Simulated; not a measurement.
# KTaO₃: ε₂ with and without spin–orbit coupling

KTaO₃ in the cubic space group Pm3̄m; a = 3.988 Å. Both runs use PBE on 6 × 6 × 6 k-points, from independent transitions between the bands; one adds spin–orbit coupling. The plot shows ε₂.

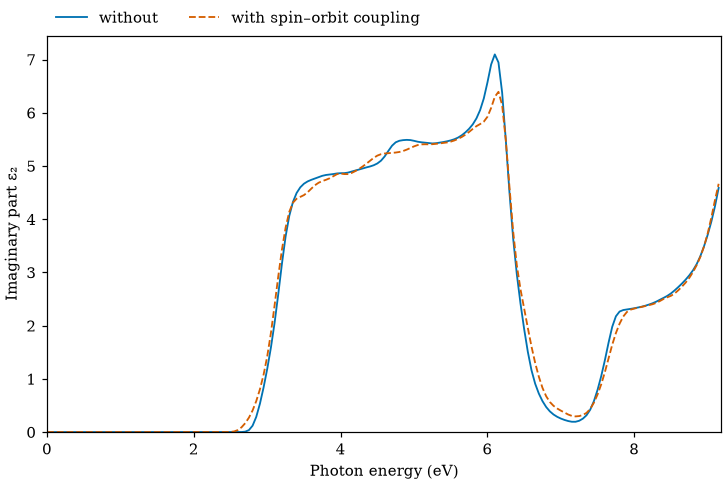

| run | smallest vertical gap (eV) | ε∞ | one peak of ε₂ (eV) |
| --- | --- | --- | --- |
| without | 2.83 | 5.46 | 6.1 |
| with spin–orbit coupling | 2.63 | 5.47 | 6.1 |

The coupling changes the smallest vertical gap by −0.20 eV. In the range drawn the two curves lie at most 11 % of the tallest peak apart. Small bumps can be left over from the k-mesh. The attraction between electron and hole is left out; it would move strength to lower energies. Local fields are left out. The smallest gap of all, 2.22 eV on the mesh, is indirect; the weak absorption that sets in there needs phonons and is missing here. PBE as a rule gives too small a gap.

Unless a measurement is named, the values are calculated.

Measured cost of the runs behind these results (SCF and optical response, KTaO3, 5 atoms, k-mesh 6×6×6, cutoff 420 eV, dense mesh 6×6×6), all on 4 threads of Intel Xeon Platinum 8488C (Sapphire Rapids), shared host:

| level | wall time |
| --- | --- |
| PBE | 6.5 s |
| PBE, spin-orbit | 46 s |
